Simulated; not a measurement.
Single-point calculation, with input and output: GaP

The run: single-point calculation of GaP (C222₁, 4 atoms in the cell). Method and program: DFT PBEsol, scalar-relativistic, plane waves, PAW, PAW set soft_1, no spin polarisation.

The structure derives from an entry of the Crystallography Open Database. Figures and captions count atoms from 1; the log counts them from 0 in places.

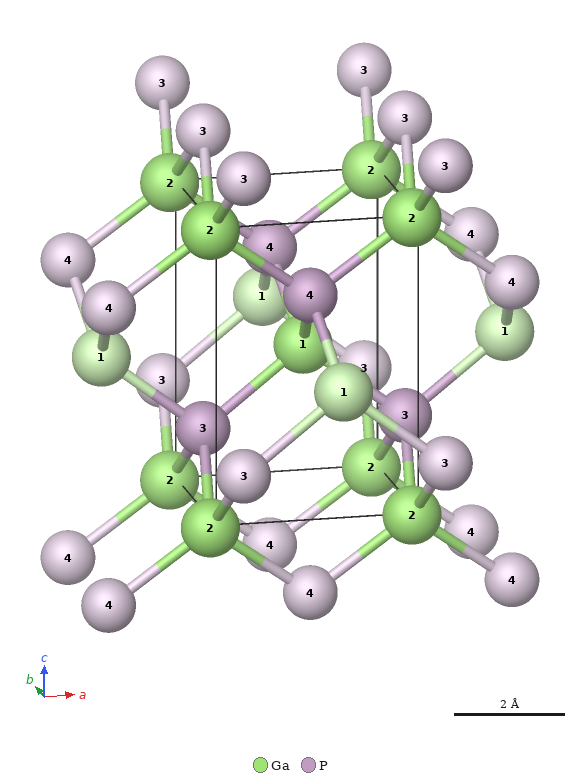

Figure 1. The input geometry (ball-and-stick view of the cell of the calculation, seen slightly off an axis; neighbours outside the cell are drawn fainter; atoms are numbered from 1 in the order of the input).

**Summary**

```csv
quantity,value
outcome,converged
space group (tolerance 0.01 Å),C222₁ (20)
electrons treated,36
free energy,−8967.9301 eV
Fermi energy,7.656 eV
gap on the k-point mesh,0.87 eV
pressure,−0.53 GPa
largest force (length of the vector),0.621 eV/Å
hardware,"1 thread of Arm Neoverse N1, 98 GiB of memory available, shared host"
wall time,36 s
peak memory,0.37 GiB
```

**Remarks**

Warnings of the run: the PAW datasets were made with another functional.

**The input**
```yaml
crystal:
  lattice:
    - [0.0, -2.5924401445, -2.782936769]
    - [0.0, 2.5924401445, -2.782936769]
    - [5.5658735382, 0.0, 0.0]
  atoms:
    - { symbol: Ga, position: [0.5377467712, 0.5377467712, 0.5] }
    - { symbol: Ga, position: [-0.0377467712, -0.0377467712, 0.0] }
    - { symbol: P, position: [0.0287395895, 0.4712604105, 0.25] }
    - { symbol: P, position: [0.4712604105, 0.0287395895, 0.75] }
basis:
  ecutwfc: 420
kpoints:
  mp_grid: { grid: [8, 8, 6] }
hamiltonian:
  xc: pbesol
  pseudopotentials: { kind: paw, paw: { folder: soft_1 } }
scf:
  occupations: { method: gaussian, width: 0.05 }
output:
  forces: true
  stress: true
  eigenvalues: true
  write_density: true
  write_potential: true
  elf: true
  volumetric_format: npy
```

Command:
```bash
dft run input.yaml --threads 1 --pin off --max-ram 2048MiB --backend cpu --events-out ev --progress --plain --runs-dir out
```

**Log**
```
Warning: [file] the record states the generating functional pbe (its physics header spells it `PBE`), which answers neither for hamiltonian.xc's functional nor for the pbesol family's — results may be inconsistent (PPs are generated against a specific XC)
Warning: [file] the record states the generating functional pbe (its physics header spells it `PBE`), which answers neither for hamiltonian.xc's functional nor for the pbesol family's — results may be inconsistent (PPs are generated against a specific XC)
Engine: dft, aarch64-unknown-linux-gnu
Pseudopotentials: kind: paw
Pseudopotential: Ga, paw, valence charge 13, recommended cutoff 420 eV (normal), [file]
Pseudopotential: P, paw, valence charge 5, recommended cutoff 420 eV (normal), [file]
Functional definition: PBEsol
  exchange = pbesol_x
  correlation = pbesol_c
Crystal: 4 atoms, lattice volume = 80.311 Å³
Basis set: ecut = 420 eV, 1603 PW (Γ), exchange–correlation on 54×54×80 points (8 copies of the dense FFT grid, shifted against one another)
Bands: 22, of which v1, the nominal top of the filled ones, is band 18 counted from 1 (17 counted from 0)
Symmetry: 4 space group operations
Space group: C2221 (ITA 20), of the structure as read, at distance tolerance 4.3e-5 Å
k-points: 84 of 384 (time reversal used)
Non-local potential: Ga, projectors of the file, l = 0: 2, l = 1: 2, l = 2: 3, l = 3: 1
Non-local potential: P, projectors of the file, l = 0: 2, l = 1: 2, l = 2: 1
PAW form: soft (Blöchl's): semilocal exchange-correlation on the pseudo side does not see the compensation charge
PAW frozen core: Ga, regenerated for the run's functional, and the local potential with it (the file was generated under x = pbe(κ = 0.804, μ = 0.2195149727645171), c = pbe(β = 0.06672455060314922))
PAW frozen core: P, regenerated for the run's functional, and the local potential with it (the file was generated under x = pbe(κ = 0.804, μ = 0.2195149727645171), c = pbe(β = 0.06672455060314922))
PAW one-centre angular grid: Ga, 590 points (default); XC on 64 Gauss nodes
PAW one-centre angular grid: P, 110 points (default); XC on 64 Gauss nodes
Initial density: superposition of atomic densities (chi_scale 0.1, normalization cell, long waves kept (reshape's long-wave potential 0.00 eV rms))
Initial wavefunctions: pseudopotential atomic-orbital guess
Functional: x = pbesol(κ = 0.804, μ = 0.12345679012345678), c = pbesol(β = 0.046)
SCF iter   1: F=—  HF=-8968.248602 eV  |F-HF|=—  |Δ(HF+E_count)|=         —  Δρ=4.44e-2  dr2=1.24e0  ethr=3.10e-3  ⟨swp⟩=7.2  Hψ=10020  notcnv=0
preconditioner: auto → Resta (q_TF=auto, 2.387 Å⁻¹)  ε∞=4.3  [insulator: Δε(μ)=1.237 eV  Ē_g=13.634 eV  σ=0.050 eV  W_gap=1.00  n_scr=18 (ndim 8)  ℏωp=24.9 eV  f_vac=0.000  D(μ)=0.00/eV (n_scr^D=0)  ε∞_Penn≈4.3]
SCF iter   2: F=—  HF=-8968.004524 eV  |F-HF|=—  |Δ(HF+E_count)|=   2.44e-1  Δρ=2.55e-2  dr2=3.65e-1  ethr=3.10e-3  ⟨swp⟩=2.0  Hψ=2856  notcnv=0
SCF iter   3: F=—  HF=-8967.947170 eV  |F-HF|=—  |Δ(HF+E_count)|=   5.74e-2  Δρ=5.14e-3  dr2=1.96e-2  ethr=1.02e-3  ⟨swp⟩=2.5  Hψ=3532  notcnv=0
SCF iter   4: F=—  HF=-8967.929682 eV  |F-HF|=—  |Δ(HF+E_count)|=   1.75e-2  Δρ=1.93e-3  dr2=4.42e-3  ethr=5.44e-5  ⟨swp⟩=2.0  Hψ=3698  notcnv=0
SCF iter   5: F=—  HF=-8967.929693 eV  |F-HF|=—  |Δ(HF+E_count)|=   1.15e-5  Δρ=7.99e-4  dr2=5.48e-4  ethr=1.23e-5  ⟨swp⟩=2.0  Hψ=3396  notcnv=0
SCF iter   6: F=—  HF=-8967.930129 eV  |F-HF|=—  |Δ(HF+E_count)|=   4.36e-4  Δρ=1.07e-4  dr2=1.06e-5  ethr=1.52e-6  ⟨swp⟩=3.0  Hψ=3366  notcnv=0
SCF iter   7: F=—  HF=-8967.930134 eV  |F-HF|=—  |Δ(HF+E_count)|=   5.34e-6  Δρ=2.33e-5  dr2=2.23e-7  ethr=2.94e-8  ⟨swp⟩=2.0  Hψ=2568  notcnv=0
SCF iter   8: F=-8967.930135 eV  HF=-8967.930135 eV  |F-HF|=1.30e-8  |Δ(HF+E_count)|=   6.24e-7  Δρ=4.29e-6  dr2=1.27e-8  ethr=2.78e-10  ⟨swp⟩=11.9  Hψ=14634  notcnv=0
SCF 1 converged in 8 iterations: F = -8967.930135 eV  dr2 = 1.27e-8
  greatest PAW one-centre occupation: 0.994 electrons in one spin orbital (limit 2), on the Ga atom at site 1 (counted from 0), in its partial waves of l = 2
SCF converged after 8 iterations
Free energy (F): -8967.930135 eV
Harris-Foulkes:  -8967.930135 eV  (|F-HF|=1.30e-8)
Internal energy: -8967.930135 eV  (E = F + TS)
E sigma→0 (E₀):  -8967.930135 eV
Fermi energy:    7.655679 eV
--- Per-component energies (eV) ---
  E_band       = -117.421283
  E_kinetic    = 360.957955
  E_local      = -3331.980982  (includes V_loc(G=0)·N_el)
  E_nonlocal   = -118.739271
  E_hartree    = 2018.401038
  E_xc         = -270.063742
  E_vxc        = -234.358326  (∫ρ·V_xc dr)
  E_paw        = -4990.866311  (= ΣΔE_a)
  E_vpaw       = -830.098895  (= ΣTr[D̂ρ^β])
  E_aug_tail   = -0.000392  (compensation charges beyond the density's cutoff)
  E_ewald      = -2637.456581
  E_core_change = 1.818150  (= ΣΔE_core)
  E_smearing   = -0.000000  (= −TS)
  E_closure    = 0.000000  (closes the sum)
  Σ components = -8967.930135   (vs F -8967.930135, Δ=0.00e0)
--- Forces (eV/Å), atoms counted from 1 ---
  atom   1  Ga    -0.00000000    -0.00000000     0.62130280
  atom   2  Ga     0.00000000     0.00000000    -0.62130280
  atom   3  P      0.00000000     0.01132367     0.00000000
  atom   4  P     -0.00000000    -0.01132367     0.00000000
  max |Σ_I F_I| component: 3.96e-16 eV/Å
--- Stress (GPa, compression-positive) ---
       -1.879564       0.000000       0.000000
        0.000000       2.592294      -0.000000
        0.000000      -0.000000      -2.297648
  P = ⅓ Tr σ = -0.5283 GPa (-5.283 kbar)
--- Band table (eV; the first three rows and the last of 84) ---
  k-point 0: bands = ["-7.5888", "-7.4886", "-7.4884", "-7.4753", "-7.4362", "-7.4181", "-7.4125", "-7.3928", "-7.3857", "-7.3747", "-5.4356", "-2.5429", "0.1536", "4.4970", "4.6821", "6.9278", "7.0143", "7.2223", "8.6471", "8.7764", "9.1702", "10.9676"]
  k-point 1: bands = ["-7.5850", "-7.5010", "-7.4835", "-7.4719", "-7.4357", "-7.4190", "-7.4152", "-7.3908", "-7.3859", "-7.3756", "-5.3204", "-2.9639", "0.7156", "4.6075", "4.7857", "6.1399", "6.6740", "6.9044", "8.7727", "9.2493", "9.5897", "10.7548"]
  k-point 2: bands = ["-7.5730", "-7.5270", "-7.4702", "-7.4625", "-7.4406", "-7.4331", "-7.4076", "-7.3916", "-7.3845", "-7.3778", "-4.9814", "-3.7279", "1.8937", "4.6461", "4.9717", "5.1600", "6.1003", "6.2539", "9.0066", "9.7466", "9.9893", "10.6560"]
  k-point 83: bands = ["-7.5848", "-7.5848", "-7.4505", "-7.4505", "-7.4238", "-7.4238", "-7.4072", "-7.4072", "-7.3722", "-7.3722", "-2.2957", "-2.2957", "0.5869", "0.5869", "3.4536", "3.4536", "3.6432", "3.6432", "10.9479", "10.9479", "11.9313", "11.9313"]
```

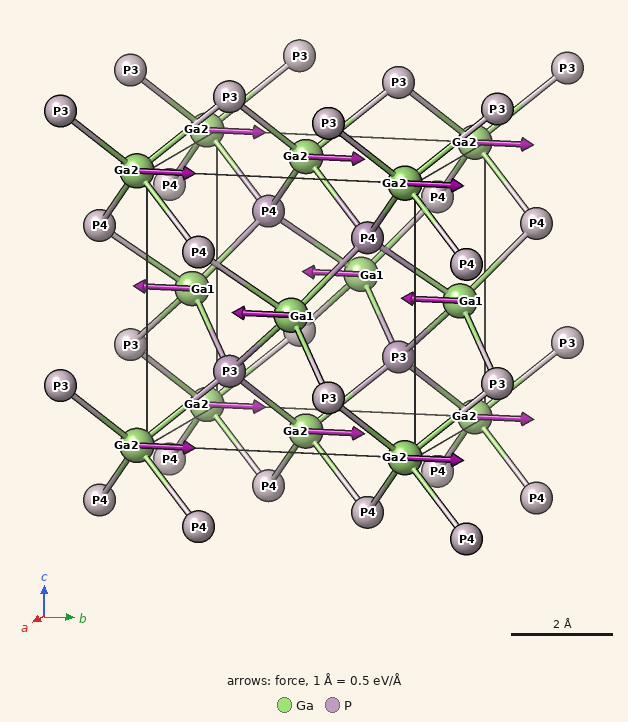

Figure 2. Forces on the atoms as pink arrows (ball-and-stick view of the cell 2 times as large as that of the calculation, set on its symmetry axes, seen slightly off an axis; neighbours outside the cell are drawn fainter; atoms are numbered from 1 in the order of the input); the smallest are left out. The largest act on Ga1, Ga2 (0.62 eV/Å). The geometry is not a stationary point of this energy.

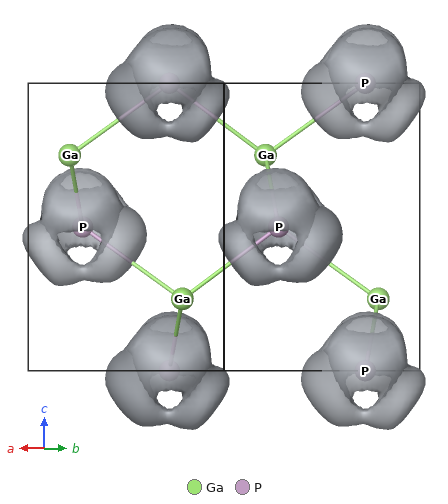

Figure 3. Isosurface of the electron localisation function at 0.75 (grey), seen along [110]. Core shells and regions of very low density are left out. Sticks mark near contacts. The outline is the cell set on symmetry axes. Profiles from the grid: Ga–P (2.33 Å): the ELF is about 0.75 at the midpoint. Ga–P (2.41 Å): the ELF is about 0.75 at the midpoint. The fields are those of the smooth PAW valence density.

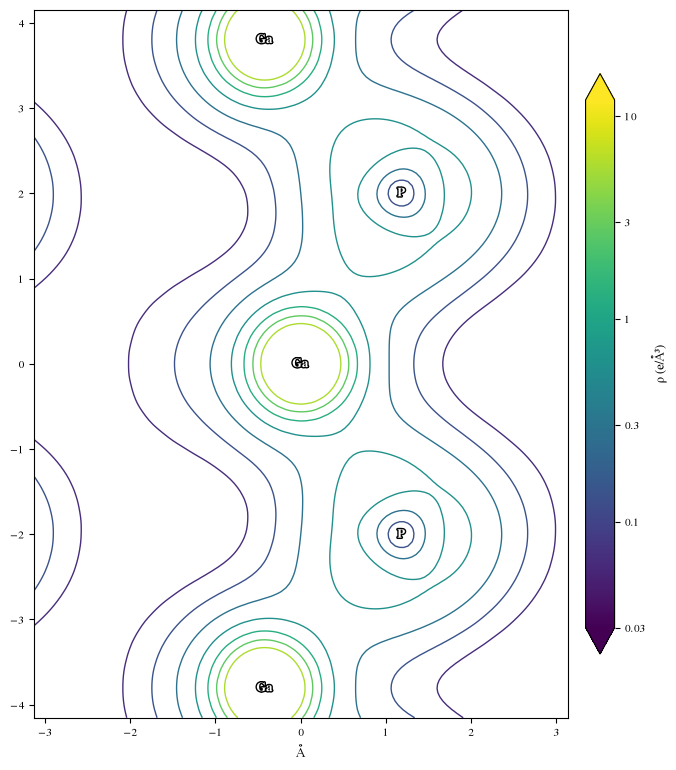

Figure 4. Valence electron density on the (101) plane of the conventional cell. Atoms in the plane: Ga and P. Ga–P (2.33 Å): ρ at the midpoint is about 0.58 e/Å³. Ga–P (2.41 Å): ρ at the midpoint is about 0.5 e/Å³. Away from the nuclei the density in this plane falls to 0.02 e/Å³ at its lowest.
